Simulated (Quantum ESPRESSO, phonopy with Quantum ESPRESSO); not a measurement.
# BAs (F-43m): phonons against volume, part 7 of 8

Which modes of BAs drive its thermal expansion?

What experiment has found for this phase:
- volume expansion coefficient 11.55 1e-6/K near room temperature (given in “Basic Physical Properties of Cubic Boron Arsenide (three times its linear coefficient)”, 2019, arxiv:1911.11281)
- volume expansion coefficient 10.8 1e-6/K near room temperature (given in “Thermal expansion coefficients of high thermal conducting BAs and BP materials (three times its linear coefficient)”, 2019, arxiv:1906.04101)

Quantum ESPRESSO 7.5; DFT LDA, scalar-relativistic, plane waves, GBRV ultrasoft pseudopotentials.

So far. Step 13 (Self-consistent run, V/V0 0.985): The run ends at a pressure of 2.25 GPa. Step 14 (Born charges and dielectric tensor): The Born charges sum to zero within 0.085 e; the rest is removed before use. Acoustic frequencies in this log differ from zero by the error of the sum rule, which ph.x does not impose.

### Step 16. Phonons, V/V0 0.985

This step: DFT LDA, scalar-relativistic, plane waves, GBRV ultrasoft pseudopotentials (phonopy with Quantum ESPRESSO 4.10.0 / 7.5).

It took 15 min on 8 threads of Arm Neoverse V1, shared host.

Phonopy, LO-TO term from ph.x's tensors. Phonon branches along the path, in cm⁻¹:

```tsv
point	branch 1	branch 2	branch 3	branch 4	branch 5	branch 6
Γ	0	0	0	713	713	717
X	189	189	324	643	643	749
U	186	246	295	646	655	737
jump to K	186	246	295	646	655	737
Γ	0	0	0	713	713	717
L	138	138	316	686	686	723
W	215	251	278	642	658	732
X	189	189	324	643	643	749
```

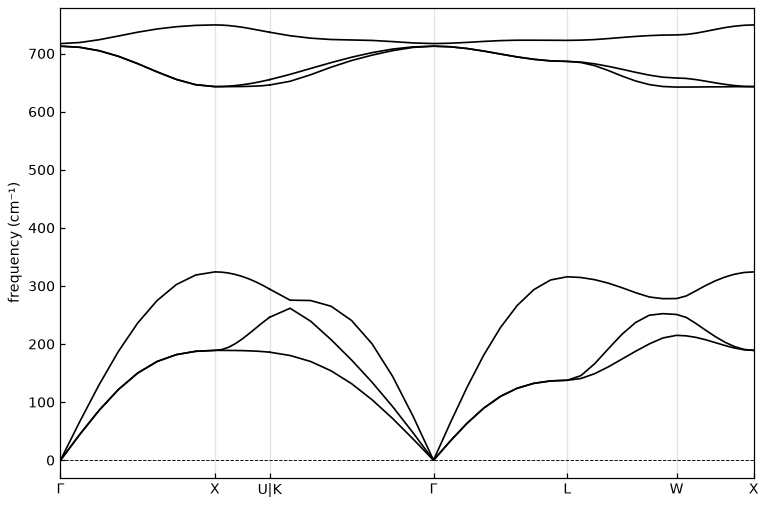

Phonon branches along the path.

No mode is imaginary beyond numerical noise along the path. The highest zone-centre mode (no LO–TO term) moved by +1.6 % for a volume change of -1.5 %.

The time given is that of the 2 pw.x runs on displaced cells behind this step.

### Step 17. Self-consistent run, V/V0 1.03

A tight ground state at this cell gives the energy of this member; its pressure is the stress at this cutoff, which can carry an offset from the finite basis.

This step: DFT LDA, scalar-relativistic, plane waves, GBRV ultrasoft pseudopotentials (Quantum ESPRESSO 7.5).

System of this step: BAs. The structure is cubic, space group F-43m (No. 216). Conventional cell: a = 4.796 Å, b = 4.796 Å, c = 4.796 Å, α = 90.00°, β = 90.00°, γ = 90.00°. B has 4 As at 2.08 Å nearest. As has 4 B at 2.08 Å nearest. Farther neighbours are not listed.

The input, scf.in:

```
&CONTROL
  calculation = 'scf'
  prefix      = 'x'
  outdir      = './tmp'
  pseudo_dir  = './pseudo'
  tprnfor     = .true.
  tstress     = .true.
/
&SYSTEM
  ibrav       = 0
  nat         = 2
  ntyp        = 2
  ecutwfc     = 40.0
  ecutrho     = 240.0
  occupations = 'fixed'
  nbnd        = 6
/
&ELECTRONS
  conv_thr         = 1.0d-12
  mixing_beta      = 0.7
  electron_maxstep = 100
/
ATOMIC_SPECIES
 B      10.8100  B.upf
 As     74.9216  As.upf
CELL_PARAMETERS angstrom
     0.000000000    2.397793046    2.397793046
     2.397793046    0.000000000    2.397793046
     2.397793046    2.397793046    0.000000000
ATOMIC_POSITIONS crystal
 B      0.000000000   0.000000000   0.000000000
 As     0.250000000   0.250000000   0.250000000
K_POINTS automatic
 8 8 8 0 0 0
```

Started as:

```console
OMP_NUM_THREADS=1 mpirun -n 8 pw.x -nk 8 -in scf.in > scf.out
```

What it wrote:

```text
[banner, memory and clock lines left out]
Program PWSCF v.7.5

     Message from routine setup:
     using ibrav=0 with symmetry is DISCOURAGED, use correct ibrav instead

     G-vector sticks info

     bravais-lattice index     =            0
     lattice parameter (alat)  =       6.4080  a.u.
     unit-cell volume          =     186.0637 (a.u.)^3
     number of atoms/cell      =            2
     number of atomic types    =            2
     number of electrons       =         8.00
[...]
atom    2 type  2   force =     0.00000000    0.00000000    0.00000000

     Total force =     0.000000     Total SCF correction =     0.000000

     Computing stress (Cartesian axis) and pressure

          total   stress  (Ry/bohr**3)                   (kbar)     P=      -41.44
[...]
-0.00000000  -0.00028172  -0.00000000           -0.00      -41.44       -0.00
  -0.00000000  -0.00000000  -0.00028172           -0.00       -0.00      -41.44

     XML data file, charge density, pseudopotentials, collected wavefunctions
[key lines of the parts left out:]
!    total energy              =     -46.19136049 Ry
convergence has been achieved in  12 iterations
```

Run time: 1.5 s. Hardware: 8 MPI ranks.

The run ends at a pressure of -4.14 GPa.

### Step 18. Zone-centre response

In a polar crystal the Born charges and ε∞ give the long-range dipole term that a finite supercell misses. They are those of this k-mesh and were not tested on a denser one; where the gap is small they converge slowly, and the LO modes with them.

The input, ph.in:

```
phonons
&INPUTPH
  prefix = 'x'
  outdir = './tmp'
  fildyn = 'x.dyn'
  tr2_ph = 1.0d-18
  epsil  = .true.
/
0.000000000 0.000000000 0.000000000
```

scf.in is that of step 17.

Started as:

```console
OMP_NUM_THREADS=1 mpirun -n 8 ph.x -nk 8 -in ph.in > ph.out
```

What it wrote:

```text
[banner, memory and clock lines left out]
Program PHONON v.7.5

     ./tmp/x.save/

     IMPORTANT: XC functional enforced from input :
     Exchange-correlation= PZ
                           (   1   1   0   0   0   0   0)
     Any further DFT definition will be discarded
     Please, verify this is what you really want

     G-vector sticks info

     Reading collected, re-writing distributed wavefunctions in ./tmp/

     Number and degeneracy of irreps per q-point
       N         xq(1)         xq(2)         xq(3)   N irreps
[...]
freq (    1) =      -0.259926 [THz] =      -8.670200 [cm-1]
     freq (    2) =      -0.259926 [THz] =      -8.670200 [cm-1]
     freq (    3) =      -0.259926 [THz] =      -8.670200 [cm-1]
     freq (    4) =      20.413622 [THz] =     680.925143 [cm-1]
     freq (    5) =      20.413622 [THz] =     680.925143 [cm-1]
     freq (    6) =      20.413622 [THz] =     680.925143 [cm-1]
 **************************************************************************

     Mode symmetry, T_d (-43m)  point group:

     freq (   1-   3) =         -8.7  [cm-1]   --> T_2  G_15 P_4   I+R
     freq (   4-   6) =        680.9  [cm-1]   --> T_2  G_15 P_4   I+R
```

Run time: 10 s. Hardware: 8 MPI ranks; 83 s of CPU time.

The Born charges sum to zero within 0.088 e; the rest is removed before use. Acoustic frequencies in this log differ from zero by the error of the sum rule, which ph.x does not impose.

### Step 19. Forces on a displaced cell

One atom (for the harmonic constants) or a pair of atoms (for the cubic ones) is moved by a few hundredths of an ångström; the forces on all atoms give a column of force constants. The threshold is tight because the forces are small.

System of this step: BAs. The cell holds 54 atoms: 27 B and 27 As. Its edges and angles: a = 10.173 Å, b = 10.173 Å, c = 10.173 Å, α = 60.0°, β = 60.0°, γ = 60.0°. It derives from BAs, repeated 3×3×3.

The input, disp-00001.in:

```
&CONTROL
  calculation = 'scf'
  prefix      = 'x'
  outdir      = './tmp'
  pseudo_dir  = './pseudo'
  tprnfor     = .true.
  disk_io     = 'none'
/
&SYSTEM
  ibrav       = 0
  nat         = 54
  ntyp        = 2
  ecutwfc     = 40.0
  ecutrho     = 240.0
  occupations = 'fixed'
  nbnd        = 110
/
&ELECTRONS
  conv_thr         = 1.0d-11
  mixing_beta      = 0.7
  electron_maxstep = 100
/
ATOMIC_SPECIES
 B      10.8100  B.upf
 As     74.9216  As.upf
CELL_PARAMETERS angstrom
     0.000000000    7.193379138    7.193379138
     7.193379138    0.000000000    7.193379138
     7.193379138    7.193379138    0.000000000
ATOMIC_POSITIONS crystal
 B      0.001965993   0.000000000   0.000000000
 B      0.333333333   0.000000000   0.000000000
 B      0.666666667   0.000000000   0.000000000
 B      0.000000000   0.333333333   0.000000000
 B      0.333333333   0.333333333   0.000000000
 B      0.666666667   0.333333333   0.000000000
 B      0.000000000   0.666666667   0.000000000
 B      0.333333333   0.666666667   0.000000000
 B      0.666666667   0.666666667   0.000000000
 B      0.000000000   0.000000000   0.333333333
 B      0.333333333   0.000000000   0.333333333
 B      0.666666667   0.000000000   0.333333333
 B      0.000000000   0.333333333   0.333333333
 B      0.333333333   0.333333333   0.333333333
 B      0.666666667   0.333333333   0.333333333
 B      0.000000000   0.666666667   0.333333333
 B      0.333333333   0.666666667   0.333333333
 B      0.666666667   0.666666667   0.333333333
 B      0.000000000   0.000000000   0.666666667
 B      0.333333333   0.000000000   0.666666667
 B      0.666666667   0.000000000   0.666666667
 B      0.000000000   0.333333333   0.666666667
 B      0.333333333   0.333333333   0.666666667
 B      0.666666667   0.333333333   0.666666667
 B      0.000000000   0.666666667   0.666666667
 B      0.333333333   0.666666667   0.666666667
 B      0.666666667   0.666666667   0.666666667
 As     0.083333333   0.083333333   0.083333333
 As     0.416666667   0.083333333   0.083333333
 As     0.750000000   0.083333333   0.083333333
 As     0.083333333   0.416666667   0.083333333
 As     0.416666667   0.416666667   0.083333333
 As     0.750000000   0.416666667   0.083333333
 As     0.083333333   0.750000000   0.083333333
 As     0.416666667   0.750000000   0.083333333
 As     0.750000000   0.750000000   0.083333333
 As     0.083333333   0.083333333   0.416666667
 As     0.416666667   0.083333333   0.416666667
 As     0.750000000   0.083333333   0.416666667
 As     0.083333333   0.416666667   0.416666667
 As     0.416666667   0.416666667   0.416666667
 As     0.750000000   0.416666667   0.416666667
 As     0.083333333   0.750000000   0.416666667
 As     0.416666667   0.750000000   0.416666667
 As     0.750000000   0.750000000   0.416666667
 As     0.083333333   0.083333333   0.750000000
 As     0.416666667   0.083333333   0.750000000
 As     0.750000000   0.083333333   0.750000000
 As     0.083333333   0.416666667   0.750000000
 As     0.416666667   0.416666667   0.750000000
 As     0.750000000   0.416666667   0.750000000
 As     0.083333333   0.750000000   0.750000000
 As     0.416666667   0.750000000   0.750000000
 As     0.750000000   0.750000000   0.750000000
K_POINTS automatic
 3 3 3 0 0 0
```

Started as:

```console
OMP_NUM_THREADS=1 mpirun -n 4 pw.x -nk 4 -in disp-00001.in > disp-00001.out
```

What it wrote:

```text
[banner, memory and clock lines left out]
Program PWSCF v.7.5

     Message from routine setup:
     using ibrav=0 with symmetry is DISCOURAGED, use correct ibrav instead

     G-vector sticks info

     bravais-lattice index     =            0
     lattice parameter (alat)  =      19.2241  a.u.
     unit-cell volume          =    5023.7203 (a.u.)^3
     number of atoms/cell      =           54
     number of atomic types    =            2
     number of electrons       =       216.00
[...]
atom    1 type  1   force =    -0.00033055   -0.00883675   -0.00883675
     atom    2 type  1   force =     0.00020948    0.00028485    0.00028485
     atom    3 type  1   force =    -0.00020529    0.00027078    0.00027078
[...]
atom   53 type  2   force =     0.00007688   -0.00001041   -0.00001041
     atom   54 type  2   force =     0.00000006   -0.00002358   -0.00002358

     Total force =     0.014712     Total SCF correction =     0.000002
     Message from routine punch:
     Nothing written, as per user request (disk_io='none')
[key lines of the parts left out:]
!    total energy              =   -1247.16969856 Ry
convergence has been achieved in  17 iterations
```

Elapsed: 14 min, on 4 MPI ranks; 58 min of CPU time.

### Step 20. Phonons, V/V0 1.03

This step: DFT LDA, scalar-relativistic, plane waves, GBRV ultrasoft pseudopotentials (phonopy with Quantum ESPRESSO 4.10.0 / 7.5).

Elapsed: 16 min, on 8 threads.

Phonopy, LO-TO term from ph.x's tensors. The phonon branches at the labelled points (cm⁻¹):

```tsv
point	branch 1	branch 2	branch 3	branch 4	branch 5	branch 6
Γ	0	0	0	681	681	684
X	188	188	310	600	600	713
U	185	239	282	606	615	697
jump to K	185	239	282	606	615	697
Γ	0	0	0	681	681	684
L	138	138	300	650	650	685
W	210	247	265	600	622	690
X	188	188	310	600	600	713
```

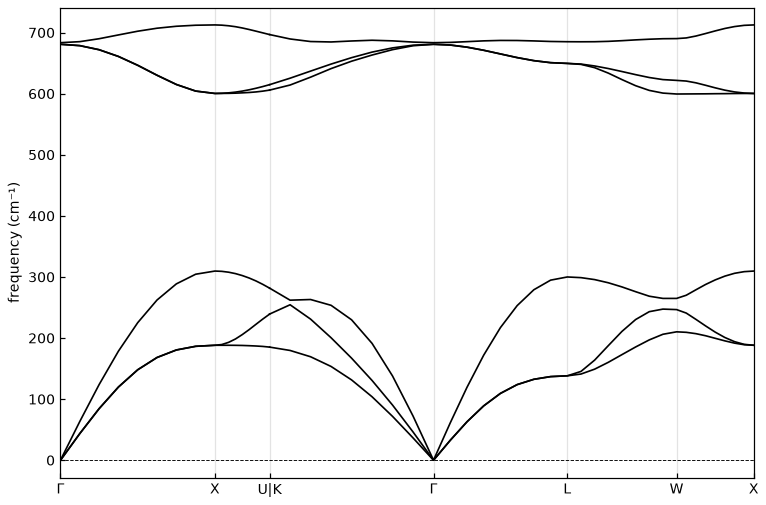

Phonon branches along the path.

No mode is imaginary beyond numerical noise along the path. The highest zone-centre mode (no LO–TO term) moved by -3.0 % for a volume change of +3.0 %.

The time given is that of the 2 pw.x runs on displaced cells behind this step.

### Step 21. Ground state at this cell, V/V0 0.97

A tight ground state at this cell gives the energy of this member; its pressure is the stress at this cutoff, which can carry an offset from the finite basis.

This step: DFT LDA, scalar-relativistic, plane waves, GBRV ultrasoft pseudopotentials (Quantum ESPRESSO 7.5).

System of this step: BAs. It takes space group F-43m (No. 216, cubic). The conventional cell has a = 4.701 Å, b = 4.701 Å, c = 4.701 Å, α = 90.00°, β = 90.00°, γ = 90.00°. Nearest to B lie 4 As at 2.04 Å. Nearest to As lie 4 B at 2.04 Å. Farther neighbours are not listed.

scf.in, as its differences from that of step 18:

```diff
@@ -26,5 +26,5 @@
 CELL_PARAMETERS angstrom
-     0.000000000    2.397793046    2.397793046
-     2.397793046    0.000000000    2.397793046
-     2.397793046    2.397793046    0.000000000
+     0.000000000    2.350299453    2.350299453
+     2.350299453    0.000000000    2.350299453
+     2.350299453    2.350299453    0.000000000
 ATOMIC_POSITIONS crystal
```

Started as:

```console
OMP_NUM_THREADS=1 mpirun -n 8 pw.x -nk 8 -in scf.in > scf.out
```

What it wrote:

```text
[banner, memory and clock lines left out]
Program PWSCF v.7.5

     Message from routine setup:
     using ibrav=0 with symmetry is DISCOURAGED, use correct ibrav instead

     G-vector sticks info

     bravais-lattice index     =            0
     lattice parameter (alat)  =       6.2811  a.u.
     unit-cell volume          =     175.2251 (a.u.)^3
     number of atoms/cell      =            2
     number of atomic types    =            2
     number of electrons       =         8.00
[...]
atom    2 type  2   force =    -0.00000000   -0.00000000    0.00000000

     Total force =     0.000000     Total SCF correction =     0.000000

     Computing stress (Cartesian axis) and pressure

          total   stress  (Ry/bohr**3)                   (kbar)     P=       47.23
[...]
-0.00000000   0.00032107  -0.00000000           -0.00       47.23       -0.00
  -0.00000000  -0.00000000   0.00032107           -0.00       -0.00       47.23

     XML data file, charge density, pseudopotentials, collected wavefunctions
[key lines of the parts left out:]
!    total energy              =     -46.19125678 Ry
convergence has been achieved in  19 iterations
```

Run time: 1.8 s. Hardware: 8 MPI ranks; 13 s of CPU time.

The run ends at a pressure of 4.72 GPa.

### Step 22. Born charges and dielectric tensor

In a polar crystal the Born charges and ε∞ give the long-range dipole term that a finite supercell misses. They are those of this k-mesh and were not tested on a denser one; where the gap is small they converge slowly, and the LO modes with them.

ph.in is that of step 18.

scf.in is that of step 21.

Started as:

```console
OMP_NUM_THREADS=1 mpirun -n 8 ph.x -nk 8 -in ph.in > ph.out
```

What it wrote:

```text
[banner, memory and clock lines left out]
Program PHONON v.7.5

     ./tmp/x.save/

     IMPORTANT: XC functional enforced from input :
     Exchange-correlation= PZ
                           (   1   1   0   0   0   0   0)
     Any further DFT definition will be discarded
     Please, verify this is what you really want

     G-vector sticks info

     Reading collected, re-writing distributed wavefunctions in ./tmp/

     Number and degeneracy of irreps per q-point
       N         xq(1)         xq(2)         xq(3)   N irreps
[...]
freq (    1) =      -0.169669 [THz] =      -5.659563 [cm-1]
     freq (    2) =      -0.169669 [THz] =      -5.659563 [cm-1]
     freq (    3) =      -0.169669 [THz] =      -5.659563 [cm-1]
     freq (    4) =      21.703449 [THz] =     723.949146 [cm-1]
     freq (    5) =      21.703449 [THz] =     723.949146 [cm-1]
     freq (    6) =      21.703449 [THz] =     723.949146 [cm-1]
 **************************************************************************

     Mode symmetry, T_d (-43m)  point group:

     freq (   1-   3) =         -5.7  [cm-1]   --> T_2  G_15 P_4   I+R
     freq (   4-   6) =        723.9  [cm-1]   --> T_2  G_15 P_4   I+R
```

Elapsed: 10 s, on 8 MPI ranks.

ε∞:

```
9.96 0.00 0.00
0.00 9.96 0.00
0.00 0.00 9.96
```

The Born charges sum to zero within 0.084 e; the rest is removed before use. Acoustic frequencies in this log differ from zero by the error of the sum rule, which ph.x does not impose.

### Step 23. A displaced supercell

One atom (for the harmonic constants) or a pair of atoms (for the cubic ones) is moved by a few hundredths of an ångström; the forces on all atoms give a column of force constants. The threshold is tight because the forces are small.

System of this step: BAs. The cell holds 54 atoms: 27 B and 27 As. Cell: a = 9.971 Å, b = 9.971 Å, c = 9.971 Å, α = 60.0°, β = 60.0°, γ = 60.0°. It derives from BAs, repeated 3×3×3.

disp-00001.in, as its differences from that of step 19:

```diff
@@ -26,7 +26,7 @@
 CELL_PARAMETERS angstrom
-     0.000000000    7.193379138    7.193379138
-     7.193379138    0.000000000    7.193379138
-     7.193379138    7.193379138    0.000000000
+     0.000000000    7.050898359    7.050898359
+     7.050898359    0.000000000    7.050898359
+     7.050898359    7.050898359    0.000000000
 ATOMIC_POSITIONS crystal
- B      0.001965993   0.000000000   0.000000000
+ B      0.002005721   0.000000000   0.000000000
  B      0.333333333   0.000000000   0.000000000
```

Started as:

```console
OMP_NUM_THREADS=1 mpirun -n 4 pw.x -nk 4 -in disp-00001.in > disp-00001.out
```

What it wrote:

```text
[banner, memory and clock lines left out]
Program PWSCF v.7.5

     Message from routine setup:
     using ibrav=0 with symmetry is DISCOURAGED, use correct ibrav instead

     G-vector sticks info

     bravais-lattice index     =            0
     lattice parameter (alat)  =      18.8434  a.u.
     unit-cell volume          =    4731.0764 (a.u.)^3
     number of atoms/cell      =           54
     number of atomic types    =            2
     number of electrons       =       216.00
[...]
atom    1 type  1   force =    -0.00039505   -0.01022923   -0.01022923
     atom    2 type  1   force =     0.00024290    0.00034604    0.00034604
     atom    3 type  1   force =    -0.00023943    0.00032997    0.00032997
[...]
atom   53 type  2   force =     0.00008727   -0.00001630   -0.00001630
     atom   54 type  2   force =     0.00000004   -0.00002426   -0.00002426

     Total force =     0.017165     Total SCF correction =     0.000006
     Message from routine punch:
     Nothing written, as per user request (disk_io='none')
[key lines of the parts left out:]
!    total energy              =   -1247.16687866 Ry
convergence has been achieved in  16 iterations
```

Wall time 13 min (4 MPI ranks); 53 min of CPU time.

### Step 24. Lattice dynamics at this volume, V/V0 0.97

This step: DFT LDA, scalar-relativistic, plane waves, GBRV ultrasoft pseudopotentials (phonopy with Quantum ESPRESSO 4.10.0 / 7.5).

Run time: 14 min. Hardware: 8 threads; 1.8 h of CPU time.

Phonopy, LO-TO term from ph.x's tensors. Phonon branches along the path, in cm⁻¹:

```tsv
point	branch 1	branch 2	branch 3	branch 4	branch 5	branch 6
Γ	0	0	0	724	724	729
X	189	189	329	658	658	762
U	186	248	299	660	669	751
jump to K	186	248	299	660	669	751
Γ	0	0	0	724	724	729
L	137	137	321	699	699	736
W	217	252	283	657	671	747
X	189	189	329	658	658	762
```

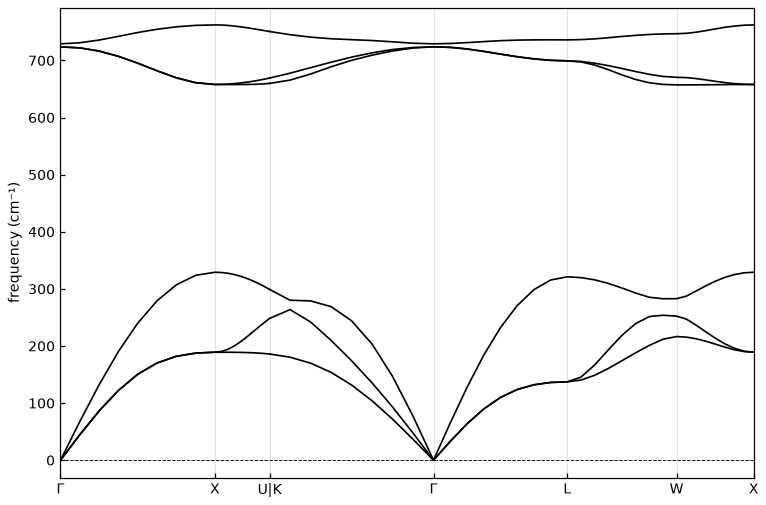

Phonon branches along the path.

No mode is imaginary beyond numerical noise along the path. The highest zone-centre mode (no LO–TO term) moved by +3.2 % for a volume change of -3.0 %.

The time given is that of the 2 pw.x runs on displaced cells behind this step.

### Step 25. Self-consistent run, V/V0 1.05

A tight ground state at this cell gives the energy of this member; its pressure is the stress at this cutoff, which can carry an offset from the finite basis.

This step: DFT LDA, scalar-relativistic, plane waves, GBRV ultrasoft pseudopotentials (Quantum ESPRESSO 7.5).

System of this step: BAs. The structure is cubic, space group F-43m (No. 216). The conventional cell has a = 4.826 Å, b = 4.826 Å, c = 4.826 Å, α = 90.00°, β = 90.00°, γ = 90.00°. Nearest to B lie 4 As at 2.09 Å. Nearest to As lie 4 B at 2.09 Å. Farther neighbours are not listed.

scf.in, as its differences from that of step 22:

```diff
@@ -26,5 +26,5 @@
 CELL_PARAMETERS angstrom
-     0.000000000    2.350299453    2.350299453
-     2.350299453    0.000000000    2.350299453
-     2.350299453    2.350299453    0.000000000
+     0.000000000    2.413213361    2.413213361
+     2.413213361    0.000000000    2.413213361
+     2.413213361    2.413213361    0.000000000
 ATOMIC_POSITIONS crystal
```

Started as:

```console
OMP_NUM_THREADS=1 mpirun -n 8 pw.x -nk 8 -in scf.in > scf.out
```

What it wrote:

```text
[banner, memory and clock lines left out]
Program PWSCF v.7.5

     Message from routine setup:
     using ibrav=0 with symmetry is DISCOURAGED, use correct ibrav instead

     G-vector sticks info

     bravais-lattice index     =            0
     lattice parameter (alat)  =       6.4493  a.u.
     unit-cell volume          =     189.6766 (a.u.)^3
     number of atoms/cell      =            2
     number of atomic types    =            2
     number of electrons       =         8.00
[...]
atom    2 type  2   force =     0.00000000    0.00000000   -0.00000000

     Total force =     0.000000     Total SCF correction =     0.000000

     Computing stress (Cartesian axis) and pressure

          total   stress  (Ry/bohr**3)                   (kbar)     P=      -65.45
[...]
-0.00000000  -0.00044493   0.00000000           -0.00      -65.45        0.00
  -0.00000000   0.00000000  -0.00044493           -0.00        0.00      -65.45

     XML data file, charge density, pseudopotentials, collected wavefunctions
[key lines of the parts left out:]
!    total energy              =     -46.19005645 Ry
convergence has been achieved in  13 iterations
```

The job ended after 1.6 s (8 MPI ranks).

The run ends at a pressure of -6.54 GPa.

[end of part 7 of 8]

[Logs are printed without paths, hosts, clocks, repeated set-up lines and the standing remarks that a program may print on its own settings, such as how far it seeks lower states.]

[Hosts, paths, dates, database ids (printed as entryN), source tags and the programs' standing remarks are cut or masked in the printed files.]

[A step with changed settings may run another functional than the one named; its input shows which.]

[Of the runs on displaced cells, only some may be shown.]
